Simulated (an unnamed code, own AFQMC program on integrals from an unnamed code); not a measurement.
# WHO+ (triplet): AFQMC on the coupled-cluster ladder, def2-SVP

How near does AFQMC come to the top of the ladder for WHO+ (triplet)?

Computed with the unnamed code, Gaussian basis, and an in-house AFQMC program on its integrals; all values are calculated. Level: def2-SVP, frozen cores.

Plan: PBE (unrestricted); CCSD(T) on UHF; r2SCAN (unrestricted); PBE0 (unrestricted); B3LYP (unrestricted); CCSDT(Q) on UHF; wB97M-V (unrestricted); CCSD(T) on UHF; B2PLYP (unrestricted); CCSD(T) on UHF; PBE (unrestricted); r2SCAN (unrestricted); PBE0 (unrestricted); B3LYP (unrestricted); wB97M-V (unrestricted); B2PLYP (unrestricted); Phaseless AFQMC, CISD trial on UHF; CCSD(T) on ROHF; CCSDT(Q) on ROHF; Phaseless AFQMC, CISD trial on ROHF.

4 further runs of the same task are left out: 1 for a known fault of the program, 3 that didn't finish.

**1. The geometry**

The geometry is a PBE0/def2-TZVP stationary point (not a proven minimum) of the parent state, kept for this charge and spin. No spin-orbit coupling is included. Elements past krypton take def2 core potentials.

3 atoms, charge 1, spin multiplicity 3.

Atoms are counted from 1 here; the program's logs count them from 0.

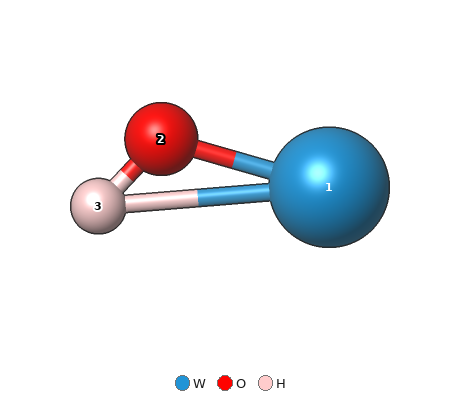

The geometry (tungsten blue, oxygen red, hydrogen pink); atoms are numbered from 1 in the order of the file.

**2. PBE (unrestricted)**

File in.yaml:

```yaml
crystal:
  periodic: [false, false, false]
  atoms:
    - {symbol: W, position_ang: [0.000000, 0.005701, 0.157938]}
    - {symbol: O, position_ang: [0.000000, -0.110996, -1.677910]}
    - {symbol: H, position_ang: [0.000000, 0.722005, -2.172591]}
basis:
  gaussian: {orbitals: def2-SVP}
total_charge: 1
magnetization: {spin_polarized: true, initial_magnetization: 2}
hamiltonian: {xc: {name: PBE}}
output: {orbitals: {seedname: orbitals}}
```

Launch:

```sh
dft run in.yaml --threads 1 --pin off --events-out ev --progress --plain --max-ram 8192MiB --backend cpu
```

Log (excerpt; [...] marks lines left out):

```text
Functional definition: PBE
  name "PBE"
  cite "Perdew, Burke & Ernzerhof, Phys. Rev. Lett. 77, 3865 (1996) doi:10.1103/PhysRevLett.77.3865"
  parent pbe
[...]
508 factors; their error is unknown
[...]
mean field -3875.35201650 eV, -142.4165597985 hartree, gradient 2.7e-6 eV, S^2 2.934719; 17 other end points of the search recorded, 0 dependent functions left out
reference -3875.35205788 eV, -142.4165613193 hartree; 12, 10 occupied and 39, 41 virtual orbitals, 508 factors
Total energy: -3875.35205788 eV, -142.4165613193 hartree
```

It took 26 s on 1 thread of AMD EPYC 7R13 (Zen 3), shared host; peak memory 1.6 GiB.

From the report: ⟨S²⟩ of the determinant 2.935 (pure triplet: 2.00). The determinant is far from a pure spin state, so its energy mixes those of several spin states (harmless only where they are near-degenerate, as at dissociation).

**3. CCSD(T) on UHF**

in.yaml: that of step 2 with these lines changed.

```diff
@@ -10,3 +10,2 @@
 magnetization: {spin_polarized: true, initial_magnetization: 2}
-hamiltonian: {xc: {name: PBE}}
-output: {orbitals: {seedname: orbitals}}
+correlation: {method: ccsd_t, electrons: outside_noble_gas, hamiltonian_folder: ham}
```

Launch:

```sh
dft run in.yaml --threads 1 --pin off --events-out ev --progress --plain --max-ram 24576MiB --backend cuda --devices 0, --max-vram 18GiB
```

Log (excerpt; [...] marks lines left out):

```text
Functional definition: HF
  name "HF"
  cite "Fock, Z. Phys. 61, 126 (1930) doi:10.1007/BF01340294"
  parent pbe
[...]
498 factors; integrals over basis functions are off by at most 8.4e-4 eV
[...]
mean field -3849.27923585 eV, -141.4584027822 hartree, gradient 2.3e-6 eV, S^2 2.996517; 33 other end points of the search recorded, 0 dependent functions left out
determinant -3849.27923585 eV, -141.4584027822 hartree, with singles and doubles -3857.05132114 eV, -141.7440216486 hartree
[...]
reference -3849.27923585 eV, -141.4584027822 hartree; 7, 5 occupied and 39, 41 virtual orbitals, 498 factors
second order -7.40973124 eV of doubles, -0.00000000 eV of singles
cycle   1  -8.08120252 eV  change    1.0e-6 eV  update   3.6e-6
perturbative correction -0.59089372 eV, -0.0217149435 hartree
WARN: the results are in doubt because among natural orbitals the method converges to other amplitudes
Total energy: -3857.95133208 eV, -141.7770964407 hartree
In doubt: among natural orbitals the method converges to other amplitudes
```

It took 43 s on 1 × NVIDIA H100 80GB HBM3 with 1 thread of AMD EPYC 7R13 (Zen 3), shared host; peak host memory 1.6 GiB.

From the report: ⟨S²⟩ of the determinant 2.997 (pure triplet: 2.00); correlation -8.6721 eV; T1 0.034; largest double amplitude 0.30. The determinant is far from a pure spin state, so its energy mixes those of several spin states (harmless only where they are near-degenerate, as at dissociation). The program marks this result as in doubt; its last lines say why.

This run also writes the integrals to the folder ham.

**4. r2SCAN (unrestricted)**

in.yaml: that of step 3 with these lines changed.

```diff
@@ -10,2 +10,2 @@
 magnetization: {spin_polarized: true, initial_magnetization: 2}
-correlation: {method: ccsd_t, electrons: outside_noble_gas, hamiltonian_folder: ham}
+hamiltonian: {xc: {name: r2SCAN}}
```

Launch:

```sh
dft run in.yaml --threads 1 --pin off --events-out ev --progress --plain --max-ram 8192MiB --backend cpu
```

Log (excerpt; [...] marks lines left out):

```text
Functional definition: r2SCAN
  name "r2SCAN"
  cite "Furness, Kaplan, Ning, Perdew & Sun, J. Phys. Chem. Lett. 11, 8208 (2020) doi:10.1021/acs.jpclett.0c02405"
  cite "Furness, Kaplan, Ning, Perdew & Sun, J. Phys. Chem. Lett. 11, 9248 (2020) doi:10.1021/acs.jpclett.0c03077"
  parent r2scan
[...]
508 factors; their error is unknown
[...]
mean field -3876.55074855 eV, -142.4606123886 hartree, gradient 1.5e-6 eV, S^2 2.965614; 24 other end points of the search recorded, 0 dependent functions left out
reference -3876.55077316 eV, -142.4606132931 hartree; 12, 10 occupied and 39, 41 virtual orbitals, 508 factors
Total energy: -3876.55077316 eV, -142.4606132931 hartree
```

Wall time 44 s (1 thread of AMD EPYC 7R13 (Zen 3), shared host); peak memory 1.6 GiB.

From the report: ⟨S²⟩ of the determinant 2.966 (pure triplet: 2.00). The determinant is far from a pure spin state, so its energy mixes those of several spin states (harmless only where they are near-degenerate, as at dissociation).

**5. PBE0 (unrestricted)**

in.yaml: that of step 4 with these lines changed.

```diff
@@ -10,2 +10,3 @@
 magnetization: {spin_polarized: true, initial_magnetization: 2}
-hamiltonian: {xc: {name: r2SCAN}}
+hamiltonian: {xc: {name: PBE0}}
+output: {orbitals: {seedname: orbitals}}
```

Launched as before.

Log (excerpt; [...] marks lines left out):

```text
Functional definition: PBE0
  name "PBE0"
  cite "Adamo & Barone, J. Chem. Phys. 110, 6158 (1999) doi:10.1063/1.478522"
  cite "Perdew, Burke & Ernzerhof, Phys. Rev. Lett. 77, 3865 (1996) doi:10.1103/PhysRevLett.77.3865"
  parent pbe
[...]
498 factors; integrals over basis functions are off by at most 8.4e-4 eV
[...]
mean field -3873.95287964 eV, -142.3651424671 hartree, gradient 1.9e-6 eV, S^2 2.961447; 15 other end points of the search recorded, 0 dependent functions left out
reference -3873.95291111 eV, -142.3651436236 hartree; 12, 10 occupied and 39, 41 virtual orbitals, 498 factors
Total energy: -3873.95291111 eV, -142.3651436236 hartree
```

Wall time 17 s (1 thread of AMD EPYC 7R13 (Zen 3), shared host); peak memory 1.6 GiB.

From the report: ⟨S²⟩ of the determinant 2.961 (pure triplet: 2.00). The determinant is far from a pure spin state, so its energy mixes those of several spin states (harmless only where they are near-degenerate, as at dissociation).

**6. B3LYP (unrestricted)**

in.yaml: that of step 5 with these lines changed.

```diff
@@ -10,3 +10,2 @@
 magnetization: {spin_polarized: true, initial_magnetization: 2}
-hamiltonian: {xc: {name: PBE0}}
-output: {orbitals: {seedname: orbitals}}
+hamiltonian: {xc: {name: B3LYP}}
```

The command is unchanged.

Log (excerpt; [...] marks lines left out):

```text
Functional definition: B3LYP
  name "B3LYP"
  cite "Stephens, Devlin, Chabalowski & Frisch, J. Phys. Chem. 98, 11623 (1994) doi:10.1021/j100096a001"
  cite "Becke, Phys. Rev. A 38, 3098 (1988) doi:10.1103/PhysRevA.38.3098"
  cite "Lee, Yang & Parr, Phys. Rev. B 37, 785 (1988) doi:10.1103/PhysRevB.37.785"
  cite "Vosko, Wilk & Nusair, Can. J. Phys. 58, 1200 (1980) doi:10.1139/p80-159"
[...]
498 factors; integrals over basis functions are off by at most 8.4e-4 eV
[...]
mean field -3877.05718980 eV, -142.4792237613 hartree, gradient 2.6e-6 eV, S^2 2.929468; 8 other end points of the search recorded, 0 dependent functions left out
reference -3877.05738435 eV, -142.4792309109 hartree; 12, 10 occupied and 39, 41 virtual orbitals, 498 factors
Total energy: -3877.05738435 eV, -142.4792309109 hartree
```

Wall time 12 s (1 thread of AMD EPYC 7R13 (Zen 3), shared host); peak memory 1.6 GiB.

From the report: ⟨S²⟩ of the determinant 2.929 (pure triplet: 2.00). The determinant is far from a pure spin state, so its energy mixes those of several spin states (harmless only where they are near-degenerate, as at dissociation).

**7. CCSDT(Q) on UHF**

in.yaml: that of step 6 with these lines changed.

```diff
@@ -10,2 +10,2 @@
 magnetization: {spin_polarized: true, initial_magnetization: 2}
-hamiltonian: {xc: {name: B3LYP}}
+correlation: {method: ccsdt_q, electrons: outside_noble_gas}
```

Launch:

```sh
dft run in.yaml --threads 1 --pin off --events-out ev --progress --plain --max-ram 24576MiB --backend cuda --devices 0, --max-vram 18GiB
```

Log (excerpt; [...] marks lines left out):

```text
Functional definition: HF
  name "HF"
  cite "Fock, Z. Phys. 61, 126 (1930) doi:10.1007/BF01340294"
  parent pbe
[...]
925 factors; integrals over basis functions are off by at most 1.2e-7 eV
[...]
mean field -3849.27933074 eV, -141.4584062693 hartree, gradient 1.1e-6 eV, S^2 2.996517; 32 other end points of the search recorded, 0 dependent functions left out
determinant -3849.27933074 eV, -141.4584062693 hartree, with singles and doubles -3857.05141295 eV, -141.7440250226 hartree
[...]
second order -7.40975546 eV of doubles, -0.00000000 eV of singles
cycle   1  -7.21684147 eV  change    1.9e-1 eV  update   1.4e-1
[...]
cycle   9  -8.79037352 eV  change    2.0e-7 eV  update   1.1e-7
perturbative correction -0.08763098 eV, -0.0032203790 hartree
WARN: the results are in doubt because among natural orbitals full CI differs from the method by +1.571 eV
Total energy: -3858.15733523 eV, -141.7846669167 hartree
In doubt: among natural orbitals full CI differs from the method by +1.571 eV
```

Wall time 65 s (1 × NVIDIA H100 80GB HBM3 with 1 thread of AMD EPYC 7R13 (Zen 3), shared host); peak host memory 1.6 GiB.

From the report: ⟨S²⟩ of the determinant 2.997 (pure triplet: 2.00); correlation -8.8780 eV; T1 0.041; largest double amplitude 0.53. The determinant is far from a pure spin state, so its energy mixes those of several spin states (harmless only where they are near-degenerate, as at dissociation). Mind the lines of doubt at the end of the log.

**8. wB97M-V (unrestricted)**

in.yaml: that of step 7 with these lines changed.

```diff
@@ -10,2 +10,3 @@
 magnetization: {spin_polarized: true, initial_magnetization: 2}
-correlation: {method: ccsdt_q, electrons: outside_noble_gas}
+hamiltonian: {xc: {name: wB97M-V}}
+output: {orbitals: {seedname: orbitals}}
```

Launch:

```sh
dft run in.yaml --threads 1 --pin off --events-out ev --progress --plain --max-ram 8192MiB --backend cpu
```

Log (excerpt; [...] marks lines left out):

```text
Functional definition: wB97M-V
  name "wB97M-V"
  cite "Mardirossian & Head-Gordon, J. Chem. Phys. 144, 214110 (2016) doi:10.1063/1.4952647"
  cite "Becke, J. Chem. Phys. 107, 8554 (1997) doi:10.1063/1.475007"
  cite "Vydrov & Van Voorhis, J. Chem. Phys. 133, 244103 (2010) doi:10.1063/1.3521275"
  # Of w^i u^j: cxij and so on, Table III.
[...]
  gx(w, u) = 1 - cx + cx01*u + cx10*w
[...]
498 factors; integrals over basis functions are off by at most 8.4e-4 eV
119 factors; integrals over basis functions are off by at most 7.7e-4 eV
[...]
mean field -3873.18676478 eV, -142.3369882654 hartree, gradient 9.9e-7 eV, S^2 2.896871; 12 other end points of the search recorded, 0 dependent functions left out
reference -3873.18681113 eV, -142.3369899686 hartree; 12, 10 occupied and 39, 41 virtual orbitals, 498 factors
Total energy: -3873.18681113 eV, -142.3369899686 hartree
```

Wall time 68 s (1 thread of AMD EPYC 7R13 (Zen 3), shared host); peak memory 1.6 GiB.

From the report: ⟨S²⟩ of the determinant 2.897 (pure triplet: 2.00). The determinant is far from a pure spin state, so its energy mixes those of several spin states (harmless only where they are near-degenerate, as at dissociation).

**9. CCSD(T) on UHF**

in.yaml: that of step 8 with these lines changed.

```diff
@@ -7,6 +7,5 @@
 basis:
-  gaussian: {orbitals: def2-SVP}
+  gaussian: {orbitals: def2-TZVPP}
 total_charge: 1
 magnetization: {spin_polarized: true, initial_magnetization: 2}
-hamiltonian: {xc: {name: wB97M-V}}
-output: {orbitals: {seedname: orbitals}}
+correlation: {method: ccsd_t, electrons: outside_noble_gas}
```

Launch:

```sh
dft run in.yaml --threads 1 --pin off --events-out ev --progress --plain --max-ram 24576MiB --backend cuda --devices 0, --max-vram 18GiB
```

Log (excerpt; [...] marks lines left out):

```text
Functional definition: HF
  name "HF"
  cite "Fock, Z. Phys. 61, 126 (1930) doi:10.1007/BF01340294"
  parent pbe
[...]
656 factors; integrals over basis functions are off by at most 7.5e-4 eV
[...]
mean field -3852.36574087 eV, -141.5718297499 hartree, gradient 1.4e-8 eV, S^2 2.999386; 32 other end points of the search recorded, 0 dependent functions left out
determinant -3852.36574087 eV, -141.5718297499 hartree, with singles and doubles -3862.07759332 eV, -141.9287337444 hartree
[...]
reference -3851.92419856 eV, -141.5556033692 hartree; 7, 5 occupied and 89, 91 virtual orbitals, 656 factors
second order -9.47719898 eV of doubles, -0.00000000 eV of singles
cycle   1  -10.09014377 eV  change   -3.6e-6 eV  update   9.9e-6
perturbative correction -0.89484060 eV, -0.0328847856 hartree
WARN: the results are in doubt because among natural orbitals the method converges to other amplitudes
Total energy: -3862.90918294 eV, -141.9592940990 hartree
In doubt: among natural orbitals the method converges to other amplitudes
```

Run time: 61 s. Hardware: 1 × NVIDIA H100 80GB HBM3 with 1 thread of AMD EPYC 7R13 (Zen 3), shared host; peak host memory 1.6 GiB.

From the report: ⟨S²⟩ of the determinant 2.964 (pure triplet: 2.00); correlation -10.9850 eV; T1 0.044; largest double amplitude 0.32. The determinant is far from a pure spin state, so its energy mixes those of several spin states (harmless only where they are near-degenerate, as at dissociation). The program marks this result as in doubt; its last lines say why.

**10. B2PLYP (unrestricted)**

in.yaml: that of step 9 with these lines changed.

```diff
@@ -7,5 +7,6 @@
 basis:
-  gaussian: {orbitals: def2-TZVPP}
+  gaussian: {orbitals: def2-SVP}
 total_charge: 1
 magnetization: {spin_polarized: true, initial_magnetization: 2}
-correlation: {method: ccsd_t, electrons: outside_noble_gas}
+hamiltonian: {xc: {name: B2PLYP}}
+correlation: {electrons: outside_noble_gas}
```

Launch:

```sh
dft run in.yaml --threads 1 --pin off --events-out ev --progress --plain --max-ram 8192MiB --backend cpu
```

Log (excerpt; [...] marks lines left out):

```text
Functional definition: B2PLYP
  name "B2PLYP"
  cite "Grimme, J. Chem. Phys. 124, 034108 (2006) doi:10.1063/1.2148954"
  cite "Becke, Phys. Rev. A 38, 3098 (1988) doi:10.1103/PhysRevA.38.3098"
  cite "Lee, Yang & Parr, Phys. Rev. B 37, 785 (1988) doi:10.1103/PhysRevB.37.785"
[...]
498 factors; integrals over basis functions are off by at most 8.4e-4 eV
[...]
mean field -3866.58356842 eV, -142.0943252750 hartree, gradient 3.2e-8 eV, S^2 2.965853; 14 other end points of the search recorded, 0 dependent functions left out
5 core orbitals not correlated: weight in the atoms' cores, before any rotation towards them, 0.992 or more for the frozen orbitals, at most 0.006 for the correlated occupied ones
reference -3866.58369042 eV, -142.0943297584 hartree; 7, 5 occupied and 39, 41 virtual orbitals, 498 factors
second order -9.64558671 eV of doubles, -0.00000000 eV of singles
Total energy: -3869.18799883 eV, -142.1900363272 hartree
```

Wall time 23 s (1 thread of AMD EPYC 7R13 (Zen 3), shared host); peak memory 1.6 GiB.

From the report: ⟨S²⟩ of the determinant 2.966 (pure triplet: 2.00). The determinant is far from a pure spin state, so its energy mixes those of several spin states (harmless only where they are near-degenerate, as at dissociation).

**11. CCSD(T) on UHF**

in.yaml: that of step 10 with these lines changed.

```diff
@@ -7,6 +7,5 @@
 basis:
-  gaussian: {orbitals: def2-SVP}
+  gaussian: {orbitals: "def2-QZVPP.json"}
 total_charge: 1
 magnetization: {spin_polarized: true, initial_magnetization: 2}
-hamiltonian: {xc: {name: B2PLYP}}
-correlation: {electrons: outside_noble_gas}
+correlation: {method: ccsd_t, electrons: outside_noble_gas}
```

Launch:

```sh
dft run in.yaml --threads 1 --pin off --events-out ev --progress --plain --max-ram 24576MiB --backend cuda --devices 0, --max-vram 18GiB
```

Log (excerpt; [...] marks lines left out):

```text
Functional definition: HF
  name "HF"
  cite "Fock, Z. Phys. 61, 126 (1930) doi:10.1007/BF01340294"
  parent pbe
[...]
1043 factors; integrals over basis functions are off by at most 8.9e-4 eV
[...]
mean field -3852.51389102 eV, -141.5772741674 hartree, gradient 1.2e-6 eV, S^2 2.999685; 30 other end points of the search recorded, 0 dependent functions left out
determinant -3852.51389102 eV, -141.5772741674 hartree, with singles and doubles -3862.88628222 eV, -141.9584525132 hartree
[...]
reference -3852.07377366 eV, -141.5611001527 hartree; 7, 5 occupied and 156, 158 virtual orbitals, 1043 factors
second order -10.15360870 eV of doubles, -0.00000000 eV of singles
cycle   1  -10.63628870 eV  change    1.9e-6 eV  update   9.0e-6
perturbative correction -0.91473587 eV, -0.0336159233 hartree
WARN: the results are in doubt because among natural orbitals the method converges to other amplitudes
Total energy: -3863.62479823 eV, -141.9855924761 hartree
In doubt: among natural orbitals the method converges to other amplitudes
```

It took 67 s on 1 × NVIDIA H100 80GB HBM3 with 1 thread of AMD EPYC 7R13 (Zen 3), shared host; peak host memory 1.6 GiB.

From the report: ⟨S²⟩ of the determinant 2.965 (pure triplet: 2.00); correlation -11.5510 eV; T1 0.042; largest double amplitude 0.29. The determinant is far from a pure spin state, so its energy mixes those of several spin states (harmless only where they are near-degenerate, as at dissociation). The program marks this result as in doubt; its last lines say why.

**12. PBE (unrestricted)**

in.yaml: that of step 11 with these lines changed.

```diff
@@ -7,5 +7,6 @@
 basis:
-  gaussian: {orbitals: "def2-QZVPP.json"}
+  gaussian: {orbitals: def2-TZVP}
 total_charge: 1
 magnetization: {spin_polarized: true, initial_magnetization: 2}
-correlation: {method: ccsd_t, electrons: outside_noble_gas}
+hamiltonian: {xc: {name: PBE}}
+output: {orbitals: {seedname: orbitals}}
```

Launch:

```sh
dft run in.yaml --threads 1 --pin off --events-out ev --progress --plain --max-ram 8192MiB --backend cpu
```

Log (excerpt; [...] marks lines left out):

```text
Functional definition: PBE
  name "PBE"
  cite "Perdew, Burke & Ernzerhof, Phys. Rev. Lett. 77, 3865 (1996) doi:10.1103/PhysRevLett.77.3865"
  parent pbe
[...]
519 factors; their error is unknown
[...]
mean field -3878.07489387 eV, -142.5166236963 hartree, gradient 1.6e-6 eV, S^2 2.942352; 24 other end points of the search recorded, 0 dependent functions left out
reference -3878.07492948 eV, -142.5166250047 hartree; 12, 10 occupied and 65, 67 virtual orbitals, 519 factors
Total energy: -3878.07492948 eV, -142.5166250047 hartree
```

Wall time 26 s (1 thread of AMD EPYC 7R13 (Zen 3), shared host); peak memory 1.6 GiB.

From the report: ⟨S²⟩ of the determinant 2.942 (pure triplet: 2.00). The determinant is far from a pure spin state, so its energy mixes those of several spin states (harmless only where they are near-degenerate, as at dissociation).

**13. r2SCAN (unrestricted)**

in.yaml: that of step 12 with these lines changed.

```diff
@@ -10,3 +10,2 @@
 magnetization: {spin_polarized: true, initial_magnetization: 2}
-hamiltonian: {xc: {name: PBE}}
-output: {orbitals: {seedname: orbitals}}
+hamiltonian: {xc: {name: r2SCAN}}
```

The command is unchanged.

Log (excerpt; [...] marks lines left out):

```text
Functional definition: r2SCAN
  name "r2SCAN"
  cite "Furness, Kaplan, Ning, Perdew & Sun, J. Phys. Chem. Lett. 11, 8208 (2020) doi:10.1021/acs.jpclett.0c02405"
  cite "Furness, Kaplan, Ning, Perdew & Sun, J. Phys. Chem. Lett. 11, 9248 (2020) doi:10.1021/acs.jpclett.0c03077"
  parent r2scan
[...]
519 factors; their error is unknown
[...]
mean field -3879.35491899 eV, -142.5636637516 hartree, gradient 1.4e-6 eV, S^2 2.968863; 24 other end points of the search recorded, 0 dependent functions left out
reference -3879.35493331 eV, -142.5636642778 hartree; 12, 10 occupied and 65, 67 virtual orbitals, 519 factors
Total energy: -3879.35493331 eV, -142.5636642778 hartree
```

Wall time 59 s (1 thread of AMD EPYC 7R13 (Zen 3), shared host); peak memory 1.6 GiB.

From the report: ⟨S²⟩ of the determinant 2.969 (pure triplet: 2.00). The determinant is far from a pure spin state, so its energy mixes those of several spin states (harmless only where they are near-degenerate, as at dissociation).

**14. PBE0 (unrestricted)**

in.yaml: that of step 13 with these lines changed.

```diff
@@ -10,2 +10,3 @@
 magnetization: {spin_polarized: true, initial_magnetization: 2}
-hamiltonian: {xc: {name: r2SCAN}}
+hamiltonian: {xc: {name: PBE0}}
+output: {orbitals: {seedname: orbitals}}
```

Launched as before.

Log (excerpt; [...] marks lines left out):

```text
Functional definition: PBE0
  name "PBE0"
  cite "Adamo & Barone, J. Chem. Phys. 110, 6158 (1999) doi:10.1063/1.478522"
  cite "Perdew, Burke & Ernzerhof, Phys. Rev. Lett. 77, 3865 (1996) doi:10.1103/PhysRevLett.77.3865"
  parent pbe
[...]
595 factors; their error is unknown
[...]
mean field -3876.70753766 eV, -142.4663742823 hartree, gradient 1.4e-6 eV, S^2 2.966912; 9 other end points of the search recorded, 0 dependent functions left out
reference -3876.70756400 eV, -142.4663752503 hartree; 12, 10 occupied and 65, 67 virtual orbitals, 595 factors
Total energy: -3876.70756400 eV, -142.4663752503 hartree
```

It took 15 s on 1 thread of AMD EPYC 7R13 (Zen 3), shared host; peak memory 1.6 GiB.

From the report: ⟨S²⟩ of the determinant 2.967 (pure triplet: 2.00). The determinant is far from a pure spin state, so its energy mixes those of several spin states (harmless only where they are near-degenerate, as at dissociation).

[end of part 1 of 2]
